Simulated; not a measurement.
# GdNbO4 (C2/c): the equilibrium volume

At what volume is GdNbO4 (C2/c) free of pressure?

Method: DFT PBE+U (U_eff = 4 eV on Gd 4f), scalar-relativistic, plane waves, PAW.

## (1) The structure to begin with

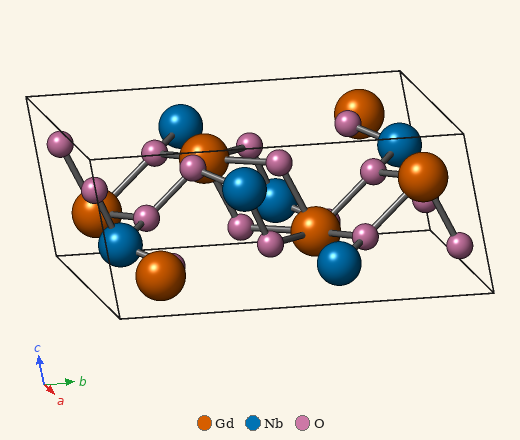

Start, viewed slightly off an axis; gadolinium orange, niobium blue, oxygen pink. The cell drawn here is the conventional one.

Structure file:

```cif
data_structure
_symmetry_space_group_name_H-M 'C2/c'
_symmetry_Int_Tables_number 15
_cell_length_a 7.1877
_cell_length_b 11.1728
_cell_length_c 5.1643
_cell_angle_alpha 90.000
_cell_angle_beta 131.487
_cell_angle_gamma 90.000
_cell_volume 310.68
loop_
_atom_site_label
_atom_site_type_symbol
_atom_site_symmetry_multiplicity
_atom_site_Wyckoff_symbol
_atom_site_fract_x
_atom_site_fract_y
_atom_site_fract_z
_atom_site_occupancy
Gd1 Gd 4 e 0.00000 0.87112 0.25000 1
Nb1 Nb 4 e 0.50000 0.89360 0.25000 1
O1 O 8 f 0.25494 0.96823 0.79783 1
O2 O 8 f 0.65847 0.78969 0.16153 1
```

Starting moments: Gd 7.00 μB.

## (2) The first run (PBE+U, 4×4×6 mesh)

input.yaml reads:

```yaml
crystal:
  lattice:
    - [3.59386497, -5.58640546, 0.0]
    - [3.59386497, 5.58640546, 0.0]
    - [-3.42112253, 0.0, 3.86859964]
  atoms:
    - { symbol: Gd, position: [0.12887701, 0.87112299, 0.75], spin: 7.0 }
    - { symbol: Gd, position: [0.87112299, 0.12887701, 0.25], spin: 7.0 }
    - { symbol: Nb, position: [0.60640127, 0.39359873, 0.75] }
    - { symbol: Nb, position: [0.39359873, 0.60640127, 0.25] }
    - { symbol: O, position: [0.28670314, 0.22317177, 0.29782721] }
    - { symbol: O, position: [0.77682823, 0.71329686, 0.20217279] }
    - { symbol: O, position: [0.71329686, 0.77682823, 0.70217279] }
    - { symbol: O, position: [0.22317177, 0.28670314, 0.79782721] }
    - { symbol: O, position: [0.8687769, 0.44816558, 0.66153376] }
    - { symbol: O, position: [0.55183442, 0.1312231, 0.83846624] }
    - { symbol: O, position: [0.1312231, 0.55183442, 0.33846624] }
    - { symbol: O, position: [0.44816558, 0.8687769, 0.16153376] }
basis:
  ecutwfc: 420
kpoints:
  mp_grid: { grid: [4, 4, 6] }
hamiltonian:
  xc: pbe
  hubbard: { sites: [{ species: Gd, l: f, u_eff: 4.0 }] }
scf:
  occupations: { method: gaussian, width: 0.1 }
  lower_state_search: "off"
output:
  forces: true
  stress: true
  eigenvalues: true
  populations: true
  hubbard: { sites: [{ species: Gd, l: f }] }
magnetization:
  spin_polarized: true
```

Run with:

```sh
> dft run input.yaml --threads 8 --pin off --max-ram 14336MiB --backend cpu --events-out ev --progress --plain --runs-dir out
```

Log:

```text
Warning: RAYON_NUM_THREADS=8 ignored (pool sized by the plan → 8); use --threads N
Gd: projections on atomic orbitals take those of the free atom [Kr 4d10] 4f7 5s2 5p6 5d1 6s2, of charge +0.00 (hamiltonian.pseudopotentials.projection_atoms); the dataset's partial waves leave at most 2.5e-4 of an orbital's norm unspanned inside its sphere
Nb: projections on atomic orbitals take those of the free atom [Ar 3d10] 4s2 4p6 4d4 5s1, of charge +0.00 (hamiltonian.pseudopotentials.projection_atoms); the dataset's partial waves leave at most 4.9e-6 of an orbital's norm unspanned inside its sphere
O: projections on atomic orbitals take those of the free atom [He] 2s2 2p4, of charge +0.00 (hamiltonian.pseudopotentials.projection_atoms); the dataset's partial waves leave at most 1.9e-8 of an orbital's norm unspanned inside its sphere
Engine: dft, x86_64-unknown-linux-gnu
Pseudopotentials: kind: paw
Pseudopotential: Gd, paw, valence charge 18, recommended cutoff 420 eV (normal), Gd.paw
Pseudopotential: Nb, paw, valence charge 13, recommended cutoff 420 eV (normal), Nb.paw
Pseudopotential: O, paw, valence charge 6, recommended cutoff 420 eV (normal), O.paw
Functional definition: PBE
  parameter kappa = 0.804
  parameter beta = 0.06672455060314922
  exchange = pbe_x(kappa = kappa, mu = beta*pi^2/3)
  correlation = pbe_c(beta = beta)
Crystal: 12 atoms, lattice volume = 155.338 Å³
Basis set: ecut = 420 eV, 3029 PW (Γ), exchange–correlation on 90×90×72 points (8 copies of the dense FFT grid, shifted against one another)
Bands: 75, of which v1, the nominal top of the filled ones, is band 55 counted from 1 (54 counted from 0)
Symmetry: 4 space group operations
Space group: C2/c (ITA 15), of the structure as read, at distance tolerance 5.4e-5 Å
Magnetic group: BNS 15.85 (UNI 92), of the structure as read, at distance tolerance 5.4e-5 Å
k-points: 34 of 96
Non-local potential: Gd, projectors of the file, l = 0: 3, l = 1: 2, l = 2: 2, l = 3: 3
Non-local potential: Nb, projectors of the file, l = 0: 3, l = 1: 2, l = 2: 2, l = 3: 1
Non-local potential: O, projectors of the file, l = 0: 2, l = 1: 2, l = 2: 1
PAW form: soft (Blöchl's): semilocal exchange-correlation on the pseudo side does not see the compensation charge
PAW one-centre angular grid: Gd, 590 points (default); XC on 64 Gauss nodes
PAW one-centre angular grid: Nb, 590 points (default); XC on 64 Gauss nodes
PAW one-centre angular grid: O, 110 points (default); XC on 64 Gauss nodes
Initial density: superposition of atomic densities (chi_scale 0.1, normalization cell, long waves kept (reshape's long-wave potential 0.01 eV rms))
Starting moments: Σ|m| = 14 μB on 2 of 12 sites
Initial wavefunctions: pseudopotential atomic-orbital guess
Functional: x = pbe(κ = 0.804, μ = 0.2195149727645171), c = pbe(β = 0.06672455060314922)
SCF iter   1: F=—  HF=-32324.125712 eV  |F-HF|=—  |Δ(HF+E_count)|=         —  Δρ=1.79e-1 (↑1.79e-1 ↓1.51e-1)  dr2=2.82e1  dr2_m=3.61e1  M=14.000 μB ∫|m|=14.021 μB  β_m=1.00  ethr=3.10e-3  ⟨swp⟩=5.9  Hψ=18425  notcnv=0
preconditioner: auto → Resta (q_TF=auto, 2.576 Å⁻¹)  ε∞=5.4  [insulator: Δε(μ)=0.450 eV  Ē_g=14.400 eV  σ=0.100 eV  W_gap=1.00  n_scr=36 (ndim 8)  ℏωp=30.1 eV  f_vac=0.000  D(μ)=0.01/eV (n_scr^D=0)  ε∞_Penn≈5.4]
spin=Collinear: Resta preconditioning applied to the charge; magnetization (m = ρ↑ − ρ↓) channel mixes plain (no charge-response kernel on spin).
SCF iter   2: F=—  HF=-32316.149168 eV  |F-HF|=—  |Δ(HF+E_count)|=    7.98e0  Δρ=4.65e-2 (↑4.06e-2 ↓4.65e-2)  dr2=6.52e0  dr2_m=1.71e0  M=14.000 μB ∫|m|=14.087 μB  β_m=1.00  ethr=3.10e-3  ⟨swp⟩=3.5  Hψ=11679  notcnv=0  defer=490
SCF iter   3: F=—  HF=-32318.318694 eV  |F-HF|=—  |Δ(HF+E_count)|=    2.17e0  Δρ=1.72e-2 (↑1.72e-2 ↓1.55e-2)  dr2=1.18e0  dr2_m=2.21e-2  M=14.000 μB ∫|m|=14.070 μB  β_m=1.00  ethr=3.10e-3  ⟨swp⟩=3.0  Hψ=8935  notcnv=0  defer=545
SCF iter   4: F=—  HF=-32322.265807 eV  |F-HF|=—  |Δ(HF+E_count)|=    3.95e0  Δρ=1.05e-2 (↑1.05e-2 ↓9.08e-3)  dr2=4.04e-1  dr2_m=5.03e-3  M=14.000 μB ∫|m|=14.091 μB  β_m=1.00  ethr=1.07e-3  ⟨swp⟩=2.7  Hψ=9740  notcnv=0  defer=559
SCF iter   5: F=—  HF=-32324.214177 eV  |F-HF|=—  |Δ(HF+E_count)|=    1.95e0  Δρ=3.72e-3 (↑3.72e-3 ↓3.44e-3)  dr2=8.36e-2  dr2_m=7.94e-4  M=14.000 μB ∫|m|=14.110 μB  β_m=1.00  ethr=3.67e-4  ⟨swp⟩=3.1  Hψ=11385  notcnv=0  defer=560
SCF iter   6: F=—  HF=-32325.127821 eV  |F-HF|=—  |Δ(HF+E_count)|=   9.14e-1  Δρ=1.88e-3 (↑1.88e-3 ↓1.59e-3)  dr2=2.06e-2  dr2_m=4.13e-4  M=14.000 μB ∫|m|=14.121 μB  β_m=0.30  ethr=7.60e-5  ⟨swp⟩=2.4  Hψ=9215  notcnv=0  defer=558
Mixer restart at iter 6: flushing history
spin-set hold released at iteration 6 (site moments contracting): the magnetisation degrees of freedom join the quasi-Newton model from the next iteration; the mixer history was flushed
SCF iter   7: F=—  HF=-32325.559887 eV  |F-HF|=—  |Δ(HF+E_count)|=   4.32e-1  Δρ=1.52e-3 (↑1.52e-3 ↓1.26e-3)  dr2=9.63e-3  dr2_m=7.48e-4  M=14.000 μB ∫|m|=14.121 μB  β_m=0.65  ethr=1.87e-5  ⟨swp⟩=2.6  Hψ=8631  notcnv=0  defer=557
SCF iter   8: F=—  HF=-32325.991665 eV  |F-HF|=—  |Δ(HF+E_count)|=   4.32e-1  Δρ=9.99e-4 (↑9.99e-4 ↓5.07e-4)  dr2=1.39e-3  dr2_m=5.79e-4  M=14.000 μB ∫|m|=14.126 μB  β_m=0.64  ethr=8.76e-6  ⟨swp⟩=3.2  Hψ=9760  notcnv=0  defer=557
SCF iter   9: F=—  HF=-32325.991723 eV  |F-HF|=—  |Δ(HF+E_count)|=   5.80e-5  Δρ=3.45e-4 (↑2.72e-4 ↓3.45e-4)  dr2=3.89e-4  dr2_m=6.72e-5  M=14.000 μB ∫|m|=14.126 μB  β_m=0.66  ethr=1.26e-6  ⟨swp⟩=2.3  Hψ=9163  notcnv=0  defer=557
SCF iter  10: F=—  HF=-32325.991935 eV  |F-HF|=—  |Δ(HF+E_count)|=   2.12e-4  Δρ=1.56e-4 (↑1.56e-4 ↓1.47e-4)  dr2=1.11e-4  dr2_m=1.38e-5  M=14.000 μB ∫|m|=14.127 μB  β_m=0.82  ethr=3.53e-7  ⟨swp⟩=2.0  Hψ=7904  notcnv=0  defer=557
SCF iter  11: F=—  HF=-32325.992077 eV  |F-HF|=—  |Δ(HF+E_count)|=   1.42e-4  Δρ=1.24e-4 (↑1.24e-4 ↓9.63e-5)  dr2=6.81e-5  dr2_m=3.39e-6  M=14.000 μB ∫|m|=14.128 μB  β_m=0.69  ethr=1.01e-7  ⟨swp⟩=2.0  Hψ=7364  notcnv=0  defer=557
SCF iter  12: F=—  HF=-32325.992021 eV  |F-HF|=—  |Δ(HF+E_count)|=   5.60e-5  Δρ=2.61e-5 (↑2.61e-5 ↓2.57e-5)  dr2=7.72e-6  dr2_m=1.20e-8  M=14.000 μB ∫|m|=14.128 μB  β_m=0.84  ethr=6.19e-8  ⟨swp⟩=2.0  Hψ=7566  notcnv=0  defer=557
SCF iter  13: F=—  HF=-32325.992034 eV  |F-HF|=—  |Δ(HF+E_count)|=   1.29e-5  Δρ=5.47e-6 (↑5.12e-6 ↓5.47e-6)  dr2=2.94e-7  dr2_m=4.79e-9  M=14.000 μB ∫|m|=14.128 μB  β_m=0.92  ethr=7.01e-9  ⟨swp⟩=2.0  Hψ=7228  notcnv=0  defer=557
SCF iter  14: F=-32325.992034 eV  HF=-32325.992034 eV  |F-HF|=3.21e-8  |Δ(HF+E_count)|=   4.38e-7  Δρ=2.82e-6 (↑2.56e-6 ↓2.82e-6)  dr2=4.74e-8  dr2_m=2.78e-10  M=14.000 μB ∫|m|=14.128 μB  ethr=9.09e-11  ⟨swp⟩=13.1  Hψ=26047  notcnv=0
SCF 1 converged in 14 iterations: F = -32325.992034 eV  dr2 = 4.74e-8
SCF converged after 14 iterations
Magnetization: 14.0000 μB (62.0000 up, 48.0000 down)
Absolute magnetization: 14.1289 μB (∫|ρ↑−ρ↓|, with the PAW one-centre terms)
Spin contamination: 0.0137 ħ² per cell (⟨S²⟩ above its minimum at these occupations)
Per-site moments (μB) at R_I (Å): [(6.86673687037466, 0.9741154804891746), (6.866736870374661, 0.9741154804891744), (0.001948044001860494, 0.7764793391023266), (0.0019480440018606268, 0.7764793391023266), (-0.0065028066154482365, 0.8042531889625072), (-0.006502806615444968, 0.8042531889625072), (-0.006502806615446129, 0.8042531889625074), (-0.006502806615446071, 0.8042531889625071), (-0.007685300093811293, 0.7764793391023267), (-0.007685300093810876, 0.7764793391023266), (-0.00768530009381109, 0.7764793391023266), (-0.0076853000938109225, 0.7764793391023268)]
Free energy (F): -32325.992034 eV
Harris-Foulkes:  -32325.992034 eV  (|F-HF|=3.21e-8)
Internal energy: -32325.992034 eV  (E = F + TS)
E sigma→0 (E₀):  -32325.992034 eV
Fermi energy:    11.736400 eV
--- Per-component energies (eV) ---
  E_band       = -295.785958
  E_kinetic    = 2995.114138
  E_local      = -8204.908992  (includes V_loc(G=0)·N_el)
  E_nonlocal   = 1187.191760
  E_hartree    = 3072.664123
  E_xc         = -1412.335893
  E_vxc        = -1690.214655  (∫ρ·V_xc dr)
  E_hubbard    = 0.240604  (on-site DFT+U / exact-exchange correction)
  E_vhub       = -27.724329  (the Hubbard potential's part of the band-sum identity)
  E_paw        = -20304.098738  (= ΣΔE_a)
  E_vpaw       = -700.592950  (= ΣTr[D̂ρ^β])
  E_aug_tail   = 0.019659  (compensation charges beyond the density's cutoff)
  E_ewald      = -9659.878696
  E_smearing   = -0.000000  (= −TS)
  E_closure    = -0.000000  (closes the sum)
  Σ components = -32325.992034   (vs F -32325.992034, Δ=0.00e0)
--- Forces (eV/Å), atoms counted from 1 ---
  atom   1  Gd     0.00000000    -0.00564078     0.00000000
  atom   2  Gd     0.00000000     0.00564078     0.00000000
  atom   3  Nb     0.00000000    -0.26125477     0.00000000
  atom   4  Nb     0.00000000     0.26125477    -0.00000000
  atom   5  O      0.08739679    -0.20411778     0.47257245
  atom   6  O     -0.08739679    -0.20411778    -0.47257245
  atom   7  O     -0.08739679     0.20411778    -0.47257245
  atom   8  O      0.08739679     0.20411778     0.47257245
  atom   9  O     -0.52706176     0.44372604     0.12518518
  atom  10  O      0.52706176     0.44372604    -0.12518518
  atom  11  O      0.52706176    -0.44372604    -0.12518518
  atom  12  O     -0.52706176    -0.44372604     0.12518518
  max |Σ_I F_I| component: 5.55e-17 eV/Å
--- Stress (GPa, compression-positive) ---
       -1.988997       0.000000       0.387634
        0.000000      -1.264193       0.000000
        0.387634       0.000000      -1.855504
  P = ⅓ Tr σ = -1.7029 GPa (-17.029 kbar)
--- Band table (eV; the first three rows and the last of 68) ---
  k-point 0 ↑: bands = ["-44.4538", "-44.4434", "-32.5183", "-32.4943", "-20.7218", "-20.7027", "-20.6848", "-20.6206", "-20.6061", "-20.5969", "-10.4223", "-10.2293", "-10.1819", "-10.1799", "-10.1012", "-9.8448", "-7.1050", "-6.1699", "-5.7880", "-5.7806", "-5.7177", "-5.6043", "-5.5222", "-5.5212", "5.5319", "5.5846", "5.6624", "5.6934", "5.7102", "5.7626", "5.7950", "5.7994", "5.8173", "5.8458", "5.8486", "5.8550", "5.8804", "5.8955", "5.9822", "6.0125", "6.0458", "6.1080", "6.1316", "6.2020", "6.9267", "7.3056", "7.4173", "7.6151", "7.9815", "8.0783", "8.1175", "8.1958", "8.4161", "8.4457", "8.7640", "8.8842", "8.9698", "9.0064", "9.5575", "9.5669", "9.7163", "10.0081", "13.7422", "13.9462", "14.0606", "14.2705", "14.8442", "15.1622", "15.6267", "16.0385", "16.2268", "16.4071", "16.4987", "16.8248", "16.8597"]
  k-point 1 ↑: bands = ["-44.4531", "-44.4441", "-32.5166", "-32.4959", "-20.7227", "-20.7085", "-20.6770", "-20.6251", "-20.6033", "-20.5965", "-10.4279", "-10.2426", "-10.2086", "-10.1422", "-10.1330", "-9.8456", "-6.8776", "-6.1123", "-5.9628", "-5.9214", "-5.7230", "-5.6935", "-5.4787", "-5.4144", "5.5178", "5.6078", "5.6654", "5.6993", "5.7393", "5.7819", "5.8029", "5.8121", "5.8177", "5.8298", "5.8426", "5.8623", "5.8638", "5.9008", "5.9244", "5.9617", "6.0273", "6.2540", "6.2964", "6.5687", "7.0078", "7.1486", "7.2343", "7.4403", "7.8066", "7.8765", "8.1620", "8.1992", "8.5485", "8.5943", "8.7479", "8.8237", "9.0044", "9.1677", "9.4782", "9.6010", "9.6340", "9.7981", "13.7867", "13.8306", "14.2833", "14.2844", "14.9440", "15.1253", "15.7632", "15.8681", "16.1217", "16.3866", "16.5616", "16.8887", "17.0685"]
  k-point 2 ↑: bands = ["-44.4512", "-44.4460", "-32.5122", "-32.5002", "-20.7238", "-20.7167", "-20.6632", "-20.6354", "-20.5996", "-20.5964", "-10.4229", "-10.3129", "-10.2010", "-10.1761", "-10.0374", "-9.8703", "-6.4092", "-6.3414", "-6.2857", "-5.8830", "-5.7455", "-5.7155", "-5.4547", "-5.3627", "5.6668", "5.7083", "5.7241", "5.7555", "5.7834", "5.7875", "5.7954", "5.8171", "5.8190", "5.8427", "5.8575", "5.8709", "5.8961", "5.9083", "5.9618", "5.9619", "6.1070", "6.4733", "6.4871", "6.6215", "6.7551", "6.9673", "7.0425", "7.5501", "7.8275", "8.0501", "8.0672", "8.3324", "8.5211", "8.6328", "8.8320", "8.8637", "8.9487", "9.0212", "9.1012", "9.2829", "9.6123", "9.6500", "13.5356", "13.8205", "14.2924", "14.3411", "14.8373", "15.3478", "15.6067", "15.6209", "16.2666", "16.5138", "16.5768", "16.7987", "17.2650"]
  k-point 33 ↓: bands = ["-44.4459", "-44.4459", "-29.4416", "-29.4416", "-20.7136", "-20.7136", "-20.6589", "-20.6589", "-20.5869", "-20.5869", "-8.6318", "-8.6318", "-8.3568", "-8.3568", "-7.8478", "-7.8478", "-6.3554", "-6.3554", "-6.0183", "-6.0183", "-5.4351", "-5.4351", "-4.8504", "-4.8504", "5.9522", "5.9522", "6.3553", "6.3553", "6.7134", "6.7134", "7.0057", "7.0057", "7.4002", "7.4002", "7.5735", "7.5735", "7.8445", "7.8445", "8.1590", "8.1590", "8.6134", "8.6134", "8.9628", "8.9628", "9.4269", "9.4269", "9.5416", "9.5416", "13.6820", "13.6820", "14.2629", "14.2629", "14.9796", "14.9796", "15.1082", "15.1082", "15.1557", "15.1557", "15.2356", "15.2356", "15.2618", "15.2618", "15.3083", "15.3083", "15.3215", "15.3215", "15.4384", "15.4384", "16.0431", "16.0431", "16.5547", "16.5547", "17.3374", "17.3374", "18.1838"]
Occupation matrices written to <dir>
--- Löwdin populations: 12 sites ---
  site symbol       q [e]    m [muB]
     0     Gd     16.9158     7.0046
     1     Gd     16.9158     7.0046
     2     Nb     11.4681     0.0034
     3     Nb     11.4681     0.0034
     4      O      6.6382    -0.0024
     5      O      6.6382    -0.0024
     6      O      6.6382    -0.0024
     7      O      6.6382    -0.0024
     8      O      6.5747    -0.0036
     9      O      6.5747    -0.0036
    10      O      6.5747    -0.0036
    11      O      6.5747    -0.0036
  spilling = 0.003463 (of n_electrons = 110.000000)
--- Occupation matrices: 2 shells (run DFT+U table (all-electron-ortho-atomic); ε = 4.52e-5) ---
  Gd0 f_4F: site group C2 (2)
  Gd0 f_4F up     Tr n = 6.9953  λ = 0.999 0.999 0.999 0.999 0.999 1.000 1.000  [yz2 0.59 A(1.00) | 3× z(x2-y2) 0.30 B(0.67) | x(x2-3y2) 0.77 B(1.00) | xz2 0.55 B(1.00) | xyz 0.92 A(1.00)]
  Gd0 f_4F dn     Tr n = 0.0560  λ = 0.004 0.006 0.007 0.007 0.007 0.008 0.017  [xyz 0.90 A(1.00) | z3 0.51 B(1.00) | x(x2-3y2) 0.52 B(1.00) | y(3x2-y2) 0.53 A(1.00) | z(x2-y2) 0.79 B(1.00) | x(x2-3y2) 0.36 B(1.00) | yz2 0.58 A(1.00)]
  Gd1 f_4F: site group C2 (2)
  Gd1 f_4F up     Tr n = 6.9953  λ = 0.999 0.999 0.999 0.999 0.999 1.000 1.000  [yz2 0.59 A(1.00) | 3× z(x2-y2) 0.30 B(0.67) | x(x2-3y2) 0.77 B(1.00) | xz2 0.55 B(1.00) | xyz 0.92 A(1.00)]
  Gd1 f_4F dn     Tr n = 0.0560  λ = 0.004 0.006 0.007 0.007 0.007 0.008 0.017  [xyz 0.90 A(1.00) | z3 0.51 B(1.00) | x(x2-3y2) 0.52 B(1.00) | y(3x2-y2) 0.53 A(1.00) | z(x2-y2) 0.79 B(1.00) | x(x2-3y2) 0.36 B(1.00) | yz2 0.58 A(1.00)]
  Tr n, λ and their labels are of the run-group-symmetrised matrices; stabiliser: 4 of 8 elements of G0×{1,Θ} (closed), max defect 4.0e-15 at τ = 9.6e-6
```

It took 7.6 s on 8 threads of Intel Xeon 6975P-C (Granite Rapids), shared host; peak memory 1.4 GiB.

In short: volume 12.945 Å³/atom, pressure -1.70 GPa, mesh gap 3.46 eV, spin moments in the atoms' spheres Gd 6.87 μB.

(Part 1 of 2 ends here.)
